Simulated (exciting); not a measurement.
Consider ZrO2 (Cubic zirconia), space group Fm-3m.

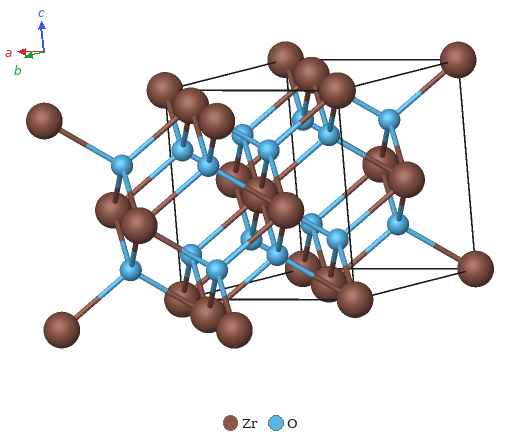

The structure (zirconium brown, oxygen blue). 1×2×1 conventional cells are drawn. Some periodic images of atoms are drawn too.

```xyz
3
Lattice="0.0000 2.5350 2.5350 2.5350 0.0000 2.5350 2.5350 2.5350 0.0000" Properties=species:S:1:pos:R:3 pbc="T T T"
Zr    0.0000    0.0000    0.0000
O     3.8025    3.8025    3.8025
O     1.2675    1.2675    1.2675
```

Absorber: atom 1, with 8 O at 2.20 Å (cubic, site symmetry m-3m). Method: exciting, all-electron LAPW+lo, PBE, exchange and screened direct term (singlet BSE), 4×4×4 shifted k points, 19 conduction bands, |G+q| up to 3 bohr⁻¹ (2 in the exchange term), full RPA screening with nempty = 39, Lorentzian half width 0.79 eV.

The database entry behind the starting cell differs from later determinations by our own check (about 0.5 % short), so it need not match the best structure at ambient conditions.

**Question.** Predict the Zr L₃ near-edge structure at this level.

Bound core exciton? Yes on this mesh: the first bright state (over 5 % of the brightest) lies at -3.41 eV from the Kohn–Sham onset and at -3.54 eV from the lowest bare transition of its own mesh. Maxima (height): -3.4 eV (0.79), -1.1 eV (1.00) and 15.7 eV (0.10).

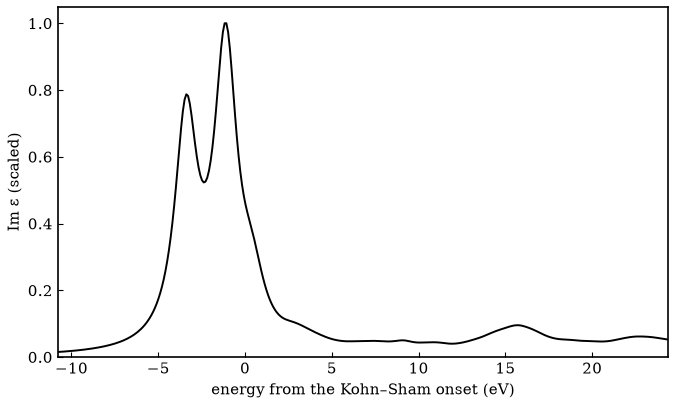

Energy from the Kohn–Sham onset, core level to the lowest empty state found on the meshes used; Im ε in relative units.

Binding energies aren't converged on 64 k points, and fine structure above the first lines is partly noise of the mesh. The kernel cutoff is low for a compact core orbital, so the effect of exchange is a lower bound. The zero comes from the unshifted 5×5×5 ground-state mesh; it is exact only where the band minimum lies on that mesh. The conduction states carry no spin here, so the exchange coupling to the spinor core hole is only partly held. This core level is treated alone, with no coupling to its spin–orbit partner. The structure is a published determination, not relaxed.

Wall times in the study that this comes from, which may hold more runs than are used here (exciting, PBE, LAPW, ZrO2, 3 atoms), on shared hosts:

| run | k-mesh | empty bands | hardware | runs | wall time |
| --- | --- | --- | --- | --- | --- |
| SCF | 5×5×5 | – | 4 MPI ranks of Arm Neoverse V1 | 2 | 20 to 24 s each |
| core-level BSE | 4×4×4 | 19 | 4 MPI ranks of Arm Neoverse V1 | 1 | 5.7 min |
| independent-particle core spectrum, from stored matrix elements | 4×4×4 | 19 | 4 threads of Arm Neoverse V1 | 1 | 1.5 s |
| core-level BSE without the direct term, from stored matrix elements | 4×4×4 | 19 | 4 threads of Arm Neoverse V1 | 1 | 57 s |
| core-level BSE, from stored matrix elements (altered settings) | 4×4×4 | 19 | 4 MPI ranks of Arm Neoverse V1 | 1 | 3.1 min |
| SCF (altered settings) | 5×5×5 | – | 4 MPI ranks of Arm Neoverse V1 | 1 | 24 s |
| core-level BSE (altered settings) | 2×2×2 | 19 | 4 MPI ranks of Arm Neoverse V1 | 1 | 38 s |

Each time is that of one step. Some steps read the files of earlier runs, which need not all be listed here.

[Banner, clock and machine lines of the logs are left out without a mark of their own.]

[Logs are printed without paths, hosts, clocks, repeated set-up lines and the standing remarks that a program may print on its own settings, such as how far it seeks lower states.]

[Hosts, paths, dates, database ids (printed as entryN), source tags and the programs' standing remarks are cut or masked in the printed files.]
